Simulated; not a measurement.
# SrO (Fm-3m): V_Sr, q = +1, part 2 of 2

Aim: the structure, spin and electronic states of V_Sr in SrO (Fm-3m) with charge +1. The model is a cell of 64 host atoms with 1 Sr taken out.

Plane-wave PAW DFT, r2SCAN; relaxation and single points of a defect supercell at fixed charge in a uniform background.

So far: Starting point; Relaxing the atoms, r2SCAN.

### Step 2. Relaxing the atoms, r2SCAN (continued)

Level of this step: plane-wave PAW DFT, r2SCAN; relaxation of all atoms of a defect supercell at fixed charge in a uniform background; PAW set soft_1.

Relaxation path:

```
step  energy less that of the first step (eV)  largest force component (eV/Å)
   1                                   0.0000                          1.2972
   2                                  -1.1512                          0.3639
   3                                  -1.2984                          0.2367
   4                                  -1.3308                          0.0250
   5                                  -1.3268                          0.0782
   6                                  -1.3312                          0.0039
```

Relaxation step 5 was tried and not accepted.

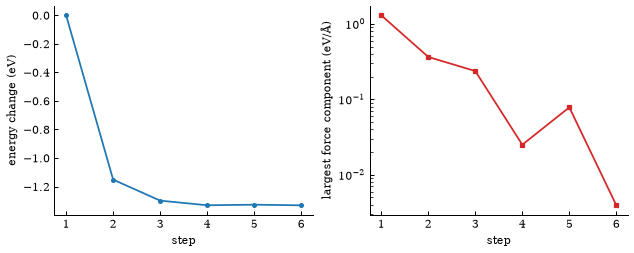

Energy and largest force along the relaxation.

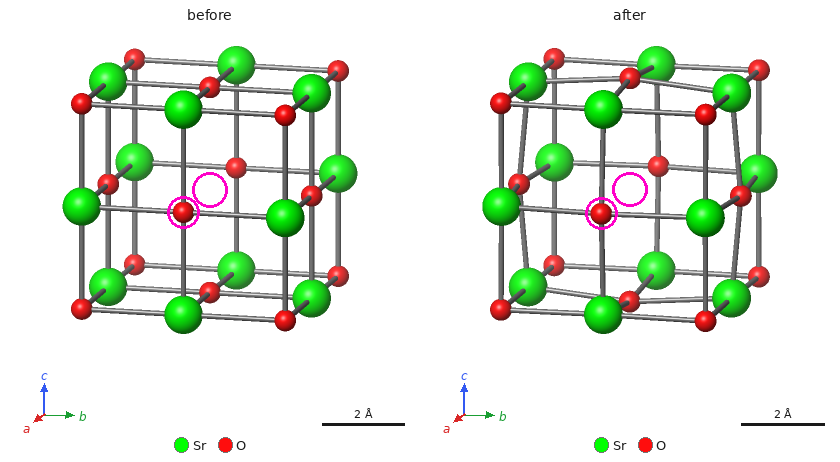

Before and after: the atoms that start within 5 Å of the centre. O60, which moves most, is ringed if it is among them. A ring with no atom in it marks the empty centre.

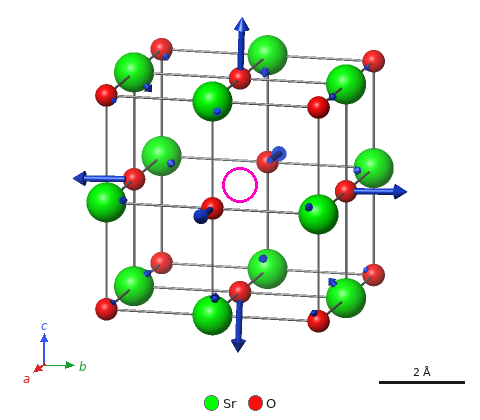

Displacements in the relaxation from the typed sites near the centre, exaggerated, the mean shift taken out; the longest in the cell stands for 0.21 Å. A ring marks the centre wherever it is empty.

The atoms that moved most (Å, from the sites as typed, ahead of the random displacement, the mean shift of all atoms taken out):

```
atom      dx      dy      dz  length
 O60   0.208   0.005   0.011   0.208
 O16  -0.005  -0.208  -0.010   0.208
 O31   0.006   0.207   0.011   0.208
 O28  -0.207  -0.006  -0.010   0.207
 O30   0.010   0.010   0.206   0.207
 O23  -0.010  -0.010  -0.204   0.205
Sr25   0.028   0.002  -0.028   0.040
Sr20  -0.002  -0.027   0.029   0.040
```

The largest force component ends at 0.0039 eV/Å, within the tolerance of 0.02 eV/Å. The energy fell by 1.33 eV, counted from the randomly displaced start.

Neighbours of the ideal centre at the end:

```
atom  distance (Å)
 O30         2.777
 O60         2.786
 O31         2.786
 O28         2.790
 O16         2.790
 O23         2.794
Sr12         3.604
Sr25         3.604
Sr56         3.611
Sr27         3.611
Sr48         3.615
Sr20         3.615
Sr57         3.617
Sr41         3.618
Sr26         3.620
Sr10         3.624
```

### Step 3. Single point on the relaxed structure

Defect states can disperse in a cell of this size, so the energy is taken again at a 2×2×2 shifted mesh, on the relaxed structure. This run also reports how far each state near the gap is spread, and the spin density at the nuclei.

The sampling is now a 2×2×2 shifted mesh.

qp1_M1.point/input.yaml

```yaml
crystal:
  checkpoint: "../qp1_M1.relax.run"
  host: checkpoint
total_charge: 1
basis:
  ecutwfc: 500
  xc_grid: 2
hamiltonian:
  xc: r2scan
  pseudopotentials: { kind: paw, paw: { folder: soft_1 } }
kpoints:
  mp_grid: { grid: [2, 2, 2], shift: [0.5, 0.5, 0.5] }
magnetization:
  spin_polarized: true
  initial_magnetization: 1
  spin_locking: { lock_magnetization: hard }
scf:
  occupations: { method: fermi_dirac, width: 0.01 }
  max_iter: 100
output:
  forces: true
  eigenvalues: true
  charged_corrections:
    epsilon: 3.86
    static_epsilon: 21.43
    defect_position: [0.25, 0.5, 0.5]
  eigenstates: { localisation: true }
  populations: true
  efg: {}
checkpoint:
  read: "../qp1_M1.relax.run"
  write: "../qp1_M1.point.run"
  compress: false
  write_wavefunctions: false
  write_every: 100000
```

The run is started by

```console
> dft run input.yaml --threads 4 --pin off --max-ram 15073MiB --backend cpu --events-out ev --progress --plain --runs-dir out
```

Numbers of over 12 decimals in the logs are rounded to 6 here.

The log of the run:

```text
[...]
crystal.checkpoint: the structure is that of <dir>, a `relax` run, at its step 6: its result, under r2scan at a charge of 1 e; 63 atoms read, 0 with a starting moment; crystal.structure_sha256 for this input is
Sr: output.efg is read without spin–orbit coupling, which moves field gradients at and beside such atoms by some per cent and up to a factor of two; PAW files take it under magnetization.noncollinear and magnetization.spin_orbit
[...]
Crystal: 63 atoms, lattice volume = 1099.279 Å³
Basis set: ecut = 500 eV, 28017 PW (Γ), exchange–correlation on 160×160×160 points (8 copies of the dense FFT grid, shifted against one another)
Bands: 314, of which v1, the nominal top of the filled ones, is band 251 counted from 1 (250 counted from 0)
Symmetry: 1 space group operations
[...]
k-points: 4 of 8 (time reversal used)
[...]
Stability of the state it starts from, as read at its close in the collinear treatment: not read, because the mixer in use, unlike msr1, does not test its closes by its own steps (another_mixer); its run was given moments
Starting moments: Σ|m| = 1 μB on 63 of 63 sites; this step starts from the density that it was given
[...]
SCF iter   1: F=—  HF=-128510.025555 eV  |F-HF|=—  |Δ(HF+E_count)|=         —  Δρ=1.66e-3 (↑1.66e-3 ↓4.09e-4)  dr2=3.26e-2  dr2_τ=3.65e-4  dr2_m=7.44e-3  M=1.000 μB ∫|m|=3.326 μB  β_m=1.20  ethr=6.58e-6  ⟨swp⟩=11.6  Hψ=23526  notcnv=0  defer=57
[...]
spin=Collinear: Kerker preconditioning applied to the charge; magnetization (m = ρ↑ − ρ↓) channel mixes plain (no charge-response kernel on spin).
SCF iter   2: F=—  HF=-128510.028952 eV  |F-HF|=—  |Δ(HF+E_count)|=   3.40e-3  Δρ=1.01e-3 (↑1.01e-3 ↓6.14e-4)  dr2=2.40e-2  dr2_τ=6.83e-5  dr2_m=6.48e-4  M=1.000 μB ∫|m|=3.311 μB  β_m=1.20  ethr=6.51e-6  ⟨swp⟩=2.0  Hψ=4684  notcnv=0  defer=440  κ⁻¹=1.0e0(r=1)
[...]
SCF iter  27: F=-128510.028539 eV  HF=-128510.028539 eV  |F-HF|=4.50e-8  |Δ(HF+E_count)|=   4.14e-8  Δρ=9.47e-7 (↑9.44e-7 ↓9.47e-7)  dr2=3.81e-8  dr2_τ=3.42e-10  dr2_m=1.94e-9  M=1.000 μB ∫|m|=3.303 μB  ethr=2.00e-11  ⟨swp⟩=3.0  Hψ=8033  notcnv=0
SCF 1 converged in 27 iterations: F = -128510.028539 eV  dr2 = 3.81e-8
[...]
this state was not tested for a lower state beside it, because the mixer in use, unlike msr1, does not test its closes by its own steps (another_mixer; see scf.mixing.algorithm and scf.lower_state_search)
SCF converged after 27 iterations
Magnetization: 1.0000 μB (251.0000 up, 250.0000 down)
Absolute magnetization: 3.2970 μB (∫|ρ↑−ρ↓|, with the PAW one-centre terms)
[...]
Per-site moments (μB) at R_I (Å): [(0.000751398, 1.059426), (0.0008112, 1.061246), (-2.312287814390948e-5, 1.058234), [... 60 left out ...]
Free energy (F): -128510.028539 eV
[...]
Internal energy: -128510.013142 eV  (E = F + TS)
E sigma→0 (E₀):  -128510.020840 eV
Entropy (-TS):   -0.015397 eV (-0.244 meV/atom)
Fermi energy:    6.994333 (↑ 6.970010, ↓ 7.182745) eV
[...]
--- Forces (eV/Å), atoms counted from 1 ---
  atom   1  Sr     0.00491899     0.00223666    -0.02596556
  atom   2  Sr    -0.00496271    -0.00222914    -0.00263874
  [... 9 atoms left out ...]
  atom  12  Sr    -0.00376154    -0.00830945     0.00654723
  [... 3 atoms left out ...]
  atom  16  O      0.02682990     0.00219323     0.03037311
  [... 6 atoms left out ...]
  atom  23  O      0.03254419     0.03276414    -0.00757075
  [... 1 atom left out ...]
  atom  25  Sr    -0.00837923    -0.00378194     0.00869142
  [... 1 atom left out ...]
  atom  27  Sr    -0.00030848     0.00912603     0.01006026
  atom  28  O      0.00163014     0.02718109     0.02941363
  [... 1 atom left out ...]
  atom  30  O     -0.03130961    -0.03231461     0.00308679
  atom  31  O     -0.02830727    -0.00135580    -0.03480029
  [... 24 atoms left out ...]
  atom  56  Sr     0.00953984    -0.00048550     0.00895081
  [... 3 atoms left out ...]
  atom  60  O     -0.00126749    -0.02651341    -0.03497506
  [... 3 atoms left out ...]
  max |Σ_I F_I| component: 9.35e-2 eV/Å
--- PAW observables at the nuclei: V_zz in 10²¹ V/m², potentials from the cell's mean, atoms counted from 1 ---
  [... 22 lines on atoms farther from the defect left out ...]
  atom  12  Sr V_zz =    +2.042863   η = 0.1049   by run symmetry: allowed
            electrostatic potential = -5510.782996 V   contact ρ = 414135.370352 e/Å³   contact ρ_s (e/Å³): all electrons -0.098834, valence -0.093121
  [... 6 lines on atoms farther from the defect left out ...]
  atom  16  O  V_zz =    +8.410263   η = 0.0049   by run symmetry: allowed
[...]
atom  23  O  V_zz =    +8.327253   η = 0.0009   by run symmetry: allowed
[...]
atom  25  Sr V_zz =    +2.039796   η = 0.1036   by run symmetry: allowed
[...]
atom  27  Sr V_zz =    +2.022097   η = 0.2767   by run symmetry: allowed
[...]
atom  28  O  V_zz =    +8.406929   η = 0.0053   by run symmetry: allowed
[...]
atom  30  O  V_zz =    +8.306629   η = 0.0007   by run symmetry: allowed
[...]
atom  31  O  V_zz =    +8.406631   η = 0.0053   by run symmetry: allowed
[...]
atom  56  Sr V_zz =    +2.024713   η = 0.2866   by run symmetry: allowed
[...]
atom  60  O  V_zz =    +8.404818   η = 0.0048   by run symmetry: allowed
[...]
--- Charged-cell corrections in eV (Makov–Payne, q = +1.000 e, ε = 3.860 of the electrons, 21.430 with the ions) ---
[...]
E_corr1          = +0.512787  (monopole, q²α_M/2εL)
  F Makov-Payne    = n/a  (the rows are of the electrons' constant alone; dft place-levels tells what screens the charge)
[...]
--- Band table (eV; the first three rows and the last of 8) ---
[...]
[... further k-points left out ...]
--- Löwdin populations: 63 sites ---
  site symbol       q [e]    m [muB]
     0     Sr      8.3285     0.0016
     1     Sr      8.3282     0.0017
  [... 9 atoms left out ...]
    11     Sr      8.3177    -0.0029
  [... 3 atoms left out ...]
    15      O      7.1971     0.3435
  [... 6 atoms left out ...]
    22      O      7.1992     0.3392
  [... 1 atom left out ...]
    24     Sr      8.3177    -0.0029
  [... 1 atom left out ...]
    26     Sr      8.3175    -0.0029
    27      O      7.1971     0.3434
  [... 1 atom left out ...]
    29      O      7.1996     0.3385
    30      O      7.1972     0.3433
  [... 24 atoms left out ...]
    55     Sr      8.3176    -0.0029
  [... 3 atoms left out ...]
    59      O      7.1973     0.3432
  [... 3 atoms left out ...]
  spilling = 0.017365 (of n_electrons = 501.000000)
```

The job ended after 11 min (4 threads of Arm Neoverse V2, shared host; peak memory 8.4 GiB).

Reading the cycles: dr2 is the Hartree energy of the density residual (eV), the measure of convergence; HF is the Harris–Foulkes estimate of the energy, which meets the free energy F at convergence.

Under r2SCAN at a 2×2×2 shifted mesh the largest force component on this structure is 0.03 eV/Å.

States next to the filling edge at the first k-point, on the run's own zero (eigenstates.tsv). The participation number counts the atoms that a state is spread over, of 63; bands count from 0.

```
spin  band  energy (eV)  occupation  participation  largest share on  share
down   244        6.843        1.00           17.2               O24   0.11
down   245        6.852        1.00           20.2               O13   0.09
down   246        6.854        1.00           22.8               O38   0.07
down   247        6.908        1.00           23.1               O14   0.07
down   248        6.910        1.00           24.2                O6   0.07
down   249        7.008        1.00            9.0               O23   0.14
down   250        7.359        0.00            5.2               O23   0.29
down   251        7.360        0.00            5.1               O16   0.22
down   252       11.608        0.00           56.5              Sr34   0.03
down   253       11.614        0.00           55.1              Sr42   0.03
down   254       11.616        0.00           55.3              Sr34   0.03
  up   246        6.869        1.00           21.7               O53   0.09
  up   247        6.922        0.99           23.5                O6   0.07
  up   248        6.922        0.99           23.5               O47   0.07
  up   249        6.925        0.99           22.7               O21   0.08
  up   250        6.966        0.60           23.0               O38   0.08
  up   251        6.971        0.48           22.4               O39   0.07
  up   252       11.604        0.00           56.7              Sr34   0.03
  up   253       11.613        0.00           55.2              Sr42   0.03
  up   254       11.615        0.00           55.5              Sr34   0.03
  up   255       12.158        0.00           56.2               Sr1   0.02
  up   256       12.174        0.00           54.3              Sr42   0.03
```

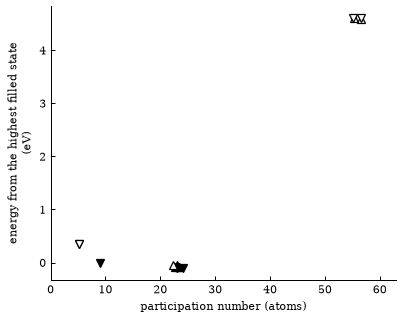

States next to the filling edge at the first k-point: energy against spread. Filled marks are occupied, open marks empty; triangles up and down are the spins.

Valence electrons by atom (Löwdin), nearest atoms first, with the excess over far atoms of the same element, which can also hold differences between inequivalent host sites (the log counts sites from 0):

```csv
atom,distance from the centre (Å),electrons,excess
O30,2.78,7.200,-0.145
O60,2.79,7.197,-0.147
O31,2.79,7.197,-0.147
O28,2.79,7.197,-0.148
O16,2.79,7.197,-0.148
O23,2.79,7.199,-0.145
Sr12,3.60,8.318,-0.010
Sr25,3.60,8.318,-0.010
```

The largest moments in the atoms' spheres: O16 0.31, O28 0.31, O31 0.31, O60 0.31, O23 0.31, O30 0.31 μB.

From the caveats of place-levels on the r2SCAN run of this state at a 2×2×2 shifted mesh, each cut to its opening words:

- charge +1 (1 μB): it parts from the run at its places by a charge that spreads by about 3.2 Å along one vector (1.8 Å or more is wide), by its potential at epsilon 3.86, taken [...]
- charge +1 (1 μB): a band-filling correction moves a carrier to the host's band edge, which changes its energy by -0.222 eV
- charge +1 (1 μB): its moments are held at its close (magnetization.spin_locking), by a field of 0.024 eV a Bohr magneton, and its energy and levels are of the state that this [...]
- charge +1 (1 μB): flagged: stability check not made

### Step 4. Summary of results

| Quantity | Value |
| --- | --- |
| charge | +1 |
| total moment | 1.00 μB, locked in the input |
| energy gained in the first finished relaxation of this state as set up | 1.33 eV, from the randomly displaced start |
| largest displacement from the ideal sites | 0.21 Å |
| atoms nearest to the centre | O 2.78, O 2.79, O 2.79, O 2.79, O 2.79, O 2.79 Å |
| states at the filling edge | filled in part |
| largest moment in an atom's sphere | 0.31 μB on O16; 5 others come within a tenth of that |

What this shows: At charge +1 the cell relaxes by 1.33 eV from its start (a figure that depends in part on that start) in its first finished relaxation; after the last one (r2SCAN) atoms stand up to 0.21 Å from the ideal sites. place-levels (r2SCAN) holds charge +1 at 1 μB, and puts (+1/0) at 0.00 eV (with band filling) above the valence top, with a gap of 3.80 eV. The energy fell by 1.331 eV from the randomly displaced start; against the sites as typed, O60 ends farthest off, by 0.21 Å, once the mean shift is taken out. Against a neutral run at the same places, place-levels reads the difference in charge as wide (3.24 Å where it is widest against the cell, wide from 1.79 Å); the carrier so read can be that of either run. Under r2SCAN at a 2×2×2 shifted mesh, some levels at the filling edge are filled in part, under a smearing of 0.01 eV. Under r2SCAN at a 2×2×2 shifted mesh, the place-levels run that reads this state adds a band-filling term of -0.22 eV, which it does where it finds carriers beyond a band edge of the host. What this leaves open: r2SCAN makes the gap too small and tends to spread out bound carriers.

[Logs are printed without paths, hosts, clocks, repeated set-up lines and the standing remarks that a program may print on its own settings, such as how far it seeks lower states.]

[Hosts, paths, dates, database ids (printed as entryN), source tags and the programs' standing remarks are cut or masked in the printed files.]

[A defect's name tells the site on which it was built; relaxed atoms can leave that site.]

[For some hosts the program warned that the k-mesh of the response run may be too coarse for force constants and the static dielectric constant; such warnings are not shown here.]
